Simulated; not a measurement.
# NaGa4: which structure is lowest, part 3 of 4

Aim: relax 2 candidate structures of NaGa4 by the same steps and rank them by energy.

DFT PBE, scalar-relativistic, plane waves, PAW.

**7. Rough relaxation on the coarse mesh (candidate B)**

The input, input.yaml:

```yaml
crystal:
  lattice:
    - [-3.071730068, 3.071730068, 3.071730068]
    - [3.071730068, -3.071730068, 3.071730068]
    - [3.071730068, 3.071730068, -3.071730068]
  atoms:
    - { symbol: Na, position: [0.0, 0.0, 0.0] }
    - { symbol: Ga, position: [0.344, 0.344, 0.344] }
    - { symbol: Ga, position: [0.656, 0.0, 0.0] }
    - { symbol: Ga, position: [0.0, 0.0, 0.656] }
    - { symbol: Ga, position: [0.0, 0.656, 0.0] }
basis:
  ecutwfc: 420
kpoints:
  mp_grid: { grid: [4, 4, 4] }
hamiltonian:
  xc: pbe
scf:
  occupations: { method: gaussian, width: 0.1 }
  lower_state_search: "off"
output:
  forces: true
  stress: true
  eigenvalues: true
relax:
  adjacent_minimum: "off"
  f_tol: 0.04
  max_steps: 70
  cell: { stress_tol: 0.4 }
```

On the command line:

```console
> dft run input.yaml --threads 1 --pin off --max-ram 2560MiB --backend cpu --events-out ev --progress --plain --runs-dir out
```

The program printed:

```text
Warning: RAYON_NUM_THREADS=1 ignored (pool sized by the plan → 1); use --threads N
Engine: dft, aarch64-unknown-linux-gnu
Pseudopotentials: kind: paw
Pseudopotential: Na, paw, valence charge 9, recommended cutoff 420 eV (normal), Na.paw
Pseudopotential: Ga, paw, valence charge 13, recommended cutoff 420 eV (normal), Ga.paw
Functional definition: PBE
  parameter kappa = 0.804
  parameter beta = 0.06672455060314922
  exchange = pbe_x(kappa = kappa, mu = beta*pi^2/3)
  correlation = pbe_c(beta = beta)
Crystal: 5 atoms, lattice volume = 115.934 Å³
Basis set: ecut = 420 eV, 2243 PW (Γ), exchange–correlation on 72×72×72 points (8 copies of the dense FFT grid, shifted against one another)
Bands: 37, of which v1, the nominal top of the filled ones, is band 31 counted from 1 (30 counted from 0)
Symmetry: 24 space group operations
Space group: I-43m (ITA 217), of the structure as read, at distance tolerance 4.9e-5 Å
k-points: 8 of 64 (time reversal used)
Non-local potential: Na, projectors of the file, l = 0: 3, l = 1: 2, l = 2: 1
Non-local potential: Ga, projectors of the file, l = 0: 2, l = 1: 2, l = 2: 3, l = 3: 1
PAW form: soft (Blöchl's): semilocal exchange-correlation on the pseudo side does not see the compensation charge
PAW one-centre angular grid: Na, 110 points (default); XC on 64 Gauss nodes
PAW one-centre angular grid: Ga, 590 points (default); XC on 64 Gauss nodes
Initial density: superposition of atomic densities (neutral atoms: chi_scale 0, normalization atom), corrected by the library's trained network
Initial wavefunctions: pseudopotential atomic-orbital guess
Functional: x = pbe(κ = 0.804, μ = 0.2195149727645171), c = pbe(β = 0.06672455060314922)
SCF iter   1: F=—  HF=-27481.356958 eV  |F-HF|=—  |Δ(HF+E_count)|=         —  Δρ=2.76e0  dr2=2.26e4  ethr=1.77e-3  ⟨swp⟩=54.6  Hψ=9340  notcnv=0  defer=15
preconditioner: auto → LDOS  [metal: Δε(μ)=0.006 eV  Ē_g=10.397 eV  σ=0.100 eV  W_gap=0.03  n_scr=18 (ndim 8)  ℏωp=15.8 eV  f_vac=0.343  D(μ)=32.51/eV (n_scr^D=682)  β→1.0]
SCF iter   2: F=—  HF=-22130.307072 eV  |F-HF|=—  |Δ(HF+E_count)|=    5.35e3  Δρ=3.63e0  dr2=8.25e3  ethr=1.77e-3  ⟨swp⟩=20.0  Hψ=5694  notcnv=0  defer=40
SCF iter   3: F=—  HF=-17009.281542 eV  |F-HF|=—  |Δ(HF+E_count)|=    5.12e3  Δρ=1.06e0  dr2=7.30e2  ethr=1.77e-3  ⟨swp⟩=15.6  Hψ=3293  notcnv=1  defer=14
SCF iter   4: F=—  HF=-16643.814757 eV  |F-HF|=—  |Δ(HF+E_count)|=    3.65e2  Δρ=2.56e-1  dr2=6.53e1  ethr=1.77e-3  ⟨swp⟩=10.5  Hψ=1644  notcnv=0  defer=18
SCF iter   5: F=—  HF=-16622.820374 eV  |F-HF|=—  |Δ(HF+E_count)|=    2.10e1  Δρ=2.02e-1  dr2=3.13e1  ethr=1.77e-3  ⟨swp⟩=9.8  Hψ=1492  notcnv=0  defer=15
SCF iter   6: F=—  HF=-16604.983026 eV  |F-HF|=—  |Δ(HF+E_count)|=    1.78e1  Δρ=8.65e-2  dr2=3.53e0  ethr=1.77e-3  ⟨swp⟩=7.0  Hψ=991  notcnv=0  defer=15
SCF iter   7: F=—  HF=-16603.293451 eV  |F-HF|=—  |Δ(HF+E_count)|=    1.69e0  Δρ=2.19e-2  dr2=2.49e-1  ethr=1.77e-3  ⟨swp⟩=5.5  Hψ=698  notcnv=0  defer=14
SCF iter   8: F=—  HF=-16603.229365 eV  |F-HF|=—  |Δ(HF+E_count)|=   6.41e-2  Δρ=2.74e-3  dr2=5.55e-3  ethr=4.08e-4  ⟨swp⟩=4.0  Hψ=630  notcnv=0  defer=12
SCF iter   9: F=—  HF=-16603.230755 eV  |F-HF|=—  |Δ(HF+E_count)|=   1.39e-3  Δρ=1.19e-3  dr2=1.24e-3  ethr=9.09e-6  ⟨swp⟩=3.8  Hψ=572  notcnv=0  defer=12
SCF iter  10: F=—  HF=-16603.230236 eV  |F-HF|=—  |Δ(HF+E_count)|=   5.19e-4  Δρ=1.78e-4  dr2=3.00e-5  ethr=2.03e-6  ⟨swp⟩=2.5  Hψ=534  notcnv=0  defer=10
SCF iter  11: F=—  HF=-16603.230228 eV  |F-HF|=—  |Δ(HF+E_count)|=   7.32e-6  Δρ=1.37e-5  dr2=2.75e-7  ethr=4.92e-8  ⟨swp⟩=2.6  Hψ=554  notcnv=0  defer=10
SCF iter  12: F=-16603.230228 eV  HF=-16603.230228 eV  |F-HF|=1.77e-9  |Δ(HF+E_count)|=   2.86e-8  Δρ=1.35e-6  dr2=2.59e-9  ethr=1.64e-10  ⟨swp⟩=16.1  Hψ=2008  notcnv=0
SCF 1 converged in 12 iterations: F = -16603.230228 eV  dr2 = 2.59e-9
relax step   1: F+E_penalty+E_count = -16603.23022824 eV  Δ(F+E_penalty+E_count) = +0.000e0 eV  max|allowed force component| = 6.503e0 eV/Å  Δτ_max = 0.0000 Å  P = +30.380 GPa  Ω = 115.934 Å³  (12 SCF iters, dr2 threshold 1.00e-7 eV, accepted)
Crystal: 5 atoms, lattice volume = 117.576 Å³
Basis set: ecut = 420 eV, 2315 PW (Γ), exchange–correlation on 72×72×72 points (8 copies of the dense FFT grid, shifted against one another)
Initial density: handed on by an earlier stage of this run
Initial wavefunctions: those handed on with the density
iter 1 solved again at ethr=1.20e-4 eV; its pass at ethr=3.10e-3 eV (dr2=7.33e-2 eV) is discarded
SCF iter   1: F=—  HF=-16610.056126 eV  |F-HF|=—  |Δ(HF+E_count)|=         —  Δρ=8.96e-3  dr2=7.39e-2  ethr=1.20e-4  ⟨swp⟩=1.0  Hψ=1677  notcnv=0
preconditioner: auto → Resta (q_TF=auto, 2.446 Å⁻¹)  ε∞=3.7  [insulator: Δε(μ)=0.328 eV  Ē_g=15.079 eV  σ=0.100 eV  W_gap=0.93  n_scr=18 (ndim 8)  ℏωp=24.9 eV  f_vac=0.012  D(μ)=0.94/eV (n_scr^D=0)  ε∞_Penn≈3.7]
SCF iter   2: F=—  HF=-16610.041561 eV  |F-HF|=—  |Δ(HF+E_count)|=   1.46e-2  Δρ=4.51e-3  dr2=1.70e-2  ethr=1.20e-4  ⟨swp⟩=2.1  Hψ=411  notcnv=0
SCF iter   3: F=—  HF=-16610.040047 eV  |F-HF|=—  |Δ(HF+E_count)|=   1.51e-3  Δρ=9.25e-4  dr2=8.45e-4  ethr=2.79e-5  ⟨swp⟩=2.0  Hψ=587  notcnv=0
SCF iter   4: F=—  HF=-16610.039697 eV  |F-HF|=—  |Δ(HF+E_count)|=   3.49e-4  Δρ=5.86e-4  dr2=2.65e-4  ethr=1.39e-6  ⟨swp⟩=2.0  Hψ=507  notcnv=0
SCF iter   5: F=—  HF=-16610.039593 eV  |F-HF|=—  |Δ(HF+E_count)|=   1.05e-4  Δρ=2.24e-4  dr2=4.65e-5  ethr=4.34e-7  ⟨swp⟩=2.0  Hψ=462  notcnv=0
SCF iter   6: F=—  HF=-16610.039583 eV  |F-HF|=—  |Δ(HF+E_count)|=   9.85e-6  Δρ=4.69e-5  dr2=3.00e-6  ethr=7.63e-8  ⟨swp⟩=2.0  Hψ=537  notcnv=0
SCF iter   7: F=-16610.039583 eV  HF=-16610.039583 eV  |F-HF|=4.31e-8  |Δ(HF+E_count)|=   4.73e-7  Δρ=8.93e-6  dr2=1.64e-7  ethr=8.20e-10  ⟨swp⟩=5.6  Hψ=1231  notcnv=0
SCF 2 converged in 7 iterations: F = -16610.039583 eV  dr2 = 1.64e-7
relax step   2: F+E_penalty+E_count = -16610.03958259 eV  Δ(F+E_penalty+E_count) = -6.809e0 eV  max|allowed force component| = 3.530e0 eV/Å  Δτ_max = 0.1946 Å  P = +15.784 GPa  Ω = 117.576 Å³  energy of the carried Pulay correction = -4.775e-4 eV  (7 SCF iters, dr2 threshold 5.00e-7 eV, accepted)
Crystal: 5 atoms, lattice volume = 120.038 Å³
iter 1 solved again at ethr=7.09e-5 eV; its pass at ethr=3.10e-3 eV (dr2=4.32e-2 eV) is discarded
SCF iter   1: F=—  HF=-16613.781400 eV  |F-HF|=—  |Δ(HF+E_count)|=         —  Δρ=8.01e-3  dr2=4.35e-2  ethr=7.09e-5  ⟨swp⟩=1.1  Hψ=1658  notcnv=0
preconditioner: auto → Kerker (q_TF=auto, 2.437 Å⁻¹)  [metal: Δε(μ)=0.076 eV  Ē_g=16.190 eV  σ=0.100 eV  W_gap=0.41  n_scr=18 (ndim 8)  ℏωp=26.0 eV  f_vac=0.007  D(μ)=5.68/eV (n_scr^D=54)]
SCF iter   2: F=—  HF=-16613.774211 eV  |F-HF|=—  |Δ(HF+E_count)|=   7.19e-3  Δρ=4.46e-3  dr2=1.60e-2  ethr=7.09e-5  ⟨swp⟩=1.0  Hψ=296  notcnv=0
SCF iter   3: F=—  HF=-16613.771410 eV  |F-HF|=—  |Δ(HF+E_count)|=   2.80e-3  Δρ=7.73e-4  dr2=9.37e-4  ethr=2.63e-5  ⟨swp⟩=2.8  Hψ=558  notcnv=0
SCF iter   4: F=—  HF=-16613.770970 eV  |F-HF|=—  |Δ(HF+E_count)|=   4.39e-4  Δρ=5.86e-4  dr2=4.66e-4  ethr=1.54e-6  ⟨swp⟩=2.0  Hψ=474  notcnv=0
SCF iter   5: F=—  HF=-16613.770934 eV  |F-HF|=—  |Δ(HF+E_count)|=   3.65e-5  Δρ=1.60e-4  dr2=6.21e-5  ethr=7.64e-7  ⟨swp⟩=1.8  Hψ=352  notcnv=0
SCF iter   6: F=—  HF=-16613.770927 eV  |F-HF|=—  |Δ(HF+E_count)|=   6.79e-6  Δρ=4.98e-5  dr2=6.36e-6  ethr=1.02e-7  ⟨swp⟩=2.0  Hψ=533  notcnv=0
SCF iter   7: F=—  HF=-16613.770926 eV  |F-HF|=—  |Δ(HF+E_count)|=   6.42e-7  Δρ=2.04e-5  dr2=5.36e-7  ethr=1.04e-8  ⟨swp⟩=2.0  Hψ=540  notcnv=0
SCF iter   8: F=-16613.770926 eV  HF=-16613.770926 eV  |F-HF|=2.60e-8  |Δ(HF+E_count)|=   7.61e-8  Δρ=6.32e-6  dr2=6.20e-8  ethr=8.20e-10  ⟨swp⟩=4.9  Hψ=1146  notcnv=0
SCF 3 converged in 8 iterations: F = -16613.770926 eV  dr2 = 6.20e-8
relax step   3: F+E_penalty+E_count = -16613.77092626 eV  Δ(F+E_penalty+E_count) = -3.731e0 eV  max|allowed force component| = 1.884e0 eV/Å  Δτ_max = 0.1948 Å  P = +6.740 GPa  Ω = 120.038 Å³  energy of the carried Pulay correction = -1.181e-3 eV  (8 SCF iters, dr2 threshold 5.00e-7 eV, accepted)
[... 11 lines left out ...]
relax step   4: F+E_penalty+E_count = -16615.64282761 eV  Δ(F+E_penalty+E_count) = -1.872e0 eV  max|allowed force component| = 9.601e-1 eV/Å  Δτ_max = 0.1954 Å  P = +2.759 GPa  Ω = 118.364 Å³  energy of the carried Pulay correction = -7.043e-4 eV  (7 SCF iters, dr2 threshold 5.00e-7 eV, accepted)
[... 10 lines left out ...]
relax step   5: F+E_penalty+E_count = -16616.36619558 eV  Δ(F+E_penalty+E_count) = -7.234e-1 eV  max|allowed force component| = 1.982e-1 eV/Å  Δτ_max = 0.1950 Å  P = +2.160 GPa  Ω = 114.193 Å³  energy of the carried Pulay correction = +5.134e-4 eV  (6 SCF iters, dr2 threshold 5.00e-7 eV, accepted)
[... 12 lines left out ...]
relax step   6: F+E_penalty+E_count = -16616.44814547 eV  Δ(F+E_penalty+E_count) = -8.195e-2 eV  max|allowed force component| = 5.444e-3 eV/Å  Δτ_max = 0.0486 Å  P = +0.315 GPa  Ω = 121.089 Å³  energy of the carried Pulay correction = -1.477e-3 eV  (6 SCF iters, dr2 threshold 5.00e-7 eV, accepted)
Basis set: ecut = 420 eV, 2347 PW (Γ), exchange–correlation on 80×80×80 points (8 copies of the dense FFT grid, shifted against one another)
Initial wavefunctions: pseudopotential atomic-orbital guess (no wavefunctions were taken with the density)
iter 1 solved again at ethr=1.75e-7 eV; its pass at ethr=3.10e-3 eV (dr2=1.07e-4 eV) is discarded
SCF iter   1: F=—  HF=-16616.442862 eV  |F-HF|=—  |Δ(HF+E_count)|=         —  Δρ=5.93e-4  dr2=1.00e-5  ethr=1.75e-7  ⟨swp⟩=2.6  Hψ=1685  notcnv=0
preconditioner: auto → Resta (q_TF=auto, 2.434 Å⁻¹)  ε∞=3.6  [insulator: Δε(μ)=0.144 eV  Ē_g=16.027 eV  σ=0.100 eV  W_gap=0.53  n_scr=18 (ndim 8)  ℏωp=25.9 eV  f_vac=0.010  D(μ)=2.60/eV (n_scr^D=12)  ε∞_Penn≈3.6]
SCF iter   2: F=—  HF=-16616.447368 eV  |F-HF|=—  |Δ(HF+E_count)|=   4.51e-3  Δρ=3.01e-4  dr2=3.04e-6  ethr=1.65e-8  ⟨swp⟩=2.6  Hψ=521  notcnv=0
SCF iter   3: F=—  HF=-16616.448827 eV  |F-HF|=—  |Δ(HF+E_count)|=   1.46e-3  Δρ=4.71e-5  dr2=1.95e-7  ethr=4.98e-9  ⟨swp⟩=2.4  Hψ=512  notcnv=0
SCF iter   4: F=—  HF=-16616.448862 eV  |F-HF|=—  |Δ(HF+E_count)|=   3.54e-5  Δρ=5.82e-6  dr2=3.85e-8  ethr=3.19e-10  ⟨swp⟩=2.0  Hψ=511  notcnv=0
SCF iter   5: F=—  HF=-16616.448862 eV  |F-HF|=—  |Δ(HF+E_count)|=   2.27e-8  Δρ=2.47e-6  dr2=1.15e-8  ethr=6.30e-11  ⟨swp⟩=2.0  Hψ=492  notcnv=0
SCF iter   6: F=-16616.448862 eV  HF=-16616.448862 eV  |F-HF|=1.25e-9  |Δ(HF+E_count)|=   1.58e-8  Δρ=6.33e-7  dr2=8.69e-10  ethr=5.25e-12  ⟨swp⟩=2.8  Hψ=987  notcnv=0
SCF 7 converged in 6 iterations: F = -16616.448862 eV  dr2 = 8.69e-10
relax step   7: F+E_penalty+E_count = -16616.44886232 eV  Δ(F+E_penalty+E_count) = -7.168e-4 eV  max|allowed force component| = 5.441e-3 eV/Å  Δτ_max = 0.0000 Å  P = +0.291 GPa  Ω = 121.089 Å³  stress off target by 2.91e-1 GPa  SCF on the basis re-selected at this cell (its energy is not comparable with the rows above)  (6 SCF iters)
basis re-selected at this cell: Δ(F+E_penalty+E_count) = -7.168e-4 eV, ΔP = -0.024 GPa vs the last step (what re-selecting the basis moved, of the pressure what is left beyond the Pulay correction that the steps carried, after the strain that the cell walked since its last selection, with what the two solves' SCF thresholds leave and, on support functions, any second-order correction that the steps lacked; it is no measure of the basis error at this ecutwfc). The dense FFT grid was sized anew with the basis: this SCF ran on 40×40×40 points, the steps before it on 36×36×36, so part of this shift can come from that change (see relax.cell in the input reference). This SCF's stress stands 2.91e-1 GPa from its target on what of the cell is left free (relax.cell.stress_tol is 4.00e-1 GPa) and its largest allowed force component is 5.44e-3 eV/Å (relax.f_tol is 4.00e-2 eV/Å): within both
SCF converged after 6 iterations
Free energy (F): -16616.448862 eV
Harris-Foulkes:  -16616.448862 eV  (|F-HF|=1.25e-9)
Internal energy: -16616.435846 eV  (E = F + TS)
E sigma→0 (E₀):  -16616.442354 eV
Entropy (-TS):   -0.013016 eV (-2.603 meV/atom)
Fermi energy:    6.011025 eV
--- Per-component energies (eV) ---
  E_band       = -531.042877
  E_kinetic    = 574.984374
  E_local      = -9572.171918  (includes V_loc(G=0)·N_el)
  E_nonlocal   = 1801.233666
  E_hartree    = 4298.784427
  E_xc         = -313.727398
  E_vxc        = -278.435930  (∫ρ·V_xc dr)
  E_paw        = -8200.650154  (= ΣΔE_a)
  E_vpaw       = -1654.222472  (= ΣTr[D̂ρ^β])
  E_aug_tail   = -0.000487  (compensation charges beyond the density's cutoff)
  E_ewald      = -5204.888356
  E_smearing   = -0.013016  (= −TS)
  E_closure    = -0.000000  (closes the sum)
  Σ components = -16616.448862   (vs F -16616.448862, Δ=0.00e0)
--- Forces (eV/Å), atoms counted from 1 ---
  atom   1  Na    -0.00000000    -0.00000000    -0.00000000
  atom   2  Ga     0.00544137     0.00544137     0.00544137
  atom   3  Ga     0.00544137    -0.00544137    -0.00544137
  atom   4  Ga    -0.00544137    -0.00544137     0.00544137
  atom   5  Ga    -0.00544137     0.00544137    -0.00544137
  max |Σ_I F_I| component: 8.67e-19 eV/Å
--- Stress (GPa, compression-positive) ---
        0.290949       0.000000       0.000000
        0.000000       0.290949       0.000000
       -0.000000       0.000000       0.290949
  P = ⅓ Tr σ = 0.2909 GPa (2.909 kbar)
--- Band table (eV; the first three rows and the last of 8) ---
  k-point 0: bands = ["-46.2062", "-18.1695", "-18.1695", "-18.1695", "-9.0633", "-9.0633", "-9.0429", "-8.9871", "-8.9871", "-8.9871", "-8.9843", "-8.9843", "-8.9462", "-8.9462", "-8.9462", "-8.9085", "-8.9085", "-8.9085", "-8.8704", "-8.8704", "-8.8704", "-8.8153", "-8.8153", "-8.8153", "-2.7798", "2.4796", "2.4796", "2.4796", "4.9701", "4.9701", "4.9701", "5.5459", "5.5459", "5.5459", "9.6692", "9.6692", "10.1513"]
  k-point 1: bands = ["-46.2062", "-18.1720", "-18.1708", "-18.1696", "-9.0501", "-9.0316", "-9.0248", "-8.9963", "-8.9706", "-8.9693", "-8.9685", "-8.9661", "-8.9565", "-8.9454", "-8.9429", "-8.9208", "-8.9079", "-8.9065", "-8.8849", "-8.8757", "-8.8753", "-8.8525", "-8.8335", "-8.8325", "-2.3233", "1.0087", "1.9270", "1.9718", "4.8678", "4.8892", "5.8471", "6.1431", "6.4176", "6.9794", "9.6485", "9.9423", "10.9138"]
  k-point 2: bands = ["-46.2062", "-18.1744", "-18.1720", "-18.1697", "-9.0228", "-9.0197", "-8.9938", "-8.9799", "-8.9610", "-8.9599", "-8.9486", "-8.9451", "-8.9398", "-8.9392", "-8.9303", "-8.9284", "-8.9237", "-8.9236", "-8.9054", "-8.9017", "-8.8825", "-8.8812", "-8.8601", "-8.8561", "-1.0644", "-0.9138", "1.5738", "1.6246", "4.6444", "4.6662", "7.1898", "7.4017", "7.5129", "7.8917", "8.9322", "9.6612", "10.0112"]
  k-point 7: bands = ["-46.2061", "-18.1745", "-18.1745", "-18.1745", "-9.0486", "-9.0486", "-9.0486", "-8.9985", "-8.9985", "-8.9985", "-8.9390", "-8.9390", "-8.9390", "-8.9134", "-8.9134", "-8.9134", "-8.9110", "-8.9110", "-8.9110", "-8.9062", "-8.8631", "-8.8631", "-8.8107", "-8.8107", "-0.1051", "-0.1051", "-0.1051", "2.5688", "3.1712", "3.1712", "5.4492", "7.1975", "7.1975", "7.1975", "12.4234", "12.4234", "12.4234"]
--- Relaxed structure (6 steps of the walk, 6 accepted, 1 SCFs on fresh bases) ---
  F+E_penalty+E_count = -16616.44886232 eV   max|allowed force component| = 5.441e-3 eV/Å   (the final SCF, on the basis selected at the relaxed cell)
  cell:  # Å, volume = 121.0894 Å³
    - [-3.116607307819912, 3.116607307819912, 3.116607307819912]
    - [3.116607307819912, -3.116607307819912, 3.116607307819912]
    - [3.116607307819912, 3.116607307819912, -3.116607307819912]
  atoms:
    - { symbol: Na, position: [-6.5509637487231705e-18, -3.727272477721804e-18, -1.4683194609207104e-18] }
    - { symbol: Ga, position: [0.4997082406777028, 0.4997082406777028, 0.4997082406777028] }
    - { symbol: Ga, position: [0.5002917593222972, 0.0, 0.0] }
    - { symbol: Ga, position: [0.0, 0.0, 0.5002917593222972] }
    - { symbol: Ga, position: [0.0, 0.5002917593222972, 0.0] }
```

Run time: 56 s. Hardware: 1 thread of Arm Neoverse N1, shared host; peak memory 0.35 GiB.

The steps of the relaxation:

```csv
step,E - E(step 1) (eV/cell),largest force component (eV/Å),pressure (GPa),volume (Å³)
1,0.0000,6.5033,30.38,115.93
2,-6.8094,3.5303,15.78,117.58
3,-10.5407,1.8842,6.74,120.04
4,-12.4126,0.9601,2.76,118.36
5,-13.1360,0.1982,2.16,114.19
6,-13.2179,0.0054,0.32,121.09
7,-13.2186,0.0054,0.29,121.09
```

Step 1 is the start. Step 7 repeats the geometry before it on a plane-wave basis chosen anew for that cell, so its energy need not be comparable with the rows above.

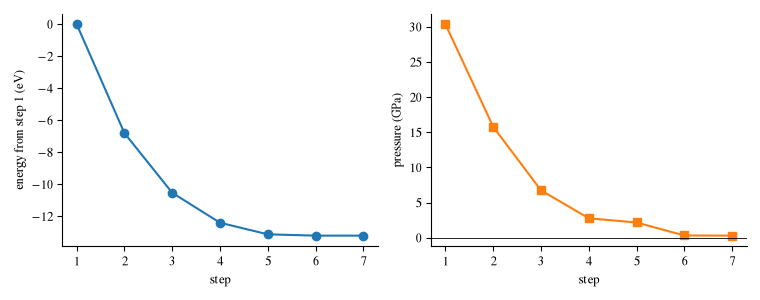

Energy and pressure along the relaxation.

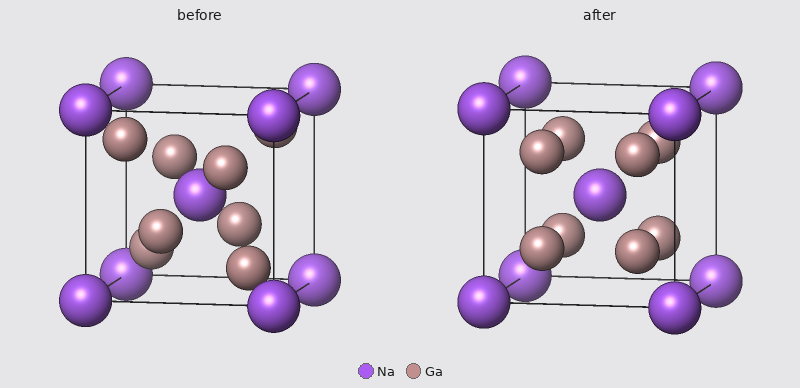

The structure before (left) and after (right) the relaxation, drawn at the same scale.

Lengths and angles in the start's conventional setting:

|  | before | after | change |
| --- | --- | --- | --- |
| a (Å) | 6.143 | 6.233 | +1.5 % |
| b (Å) | 6.143 | 6.233 | +1.5 % |
| c (Å) | 6.143 | 6.233 | +1.5 % |
| volume (Å³/atom) | 23.19 | 24.22 | +4.4 % |
| shortest distance (Å) | 1.830 | 2.697 | +47.4 % |
| space group (0.01 Å) | I-43m | Im-3m | changed |

Forces and stress were held to the start's 24 operations: a distortion of lower symmetry was not tested.

(Continued in part 4 of 4.)
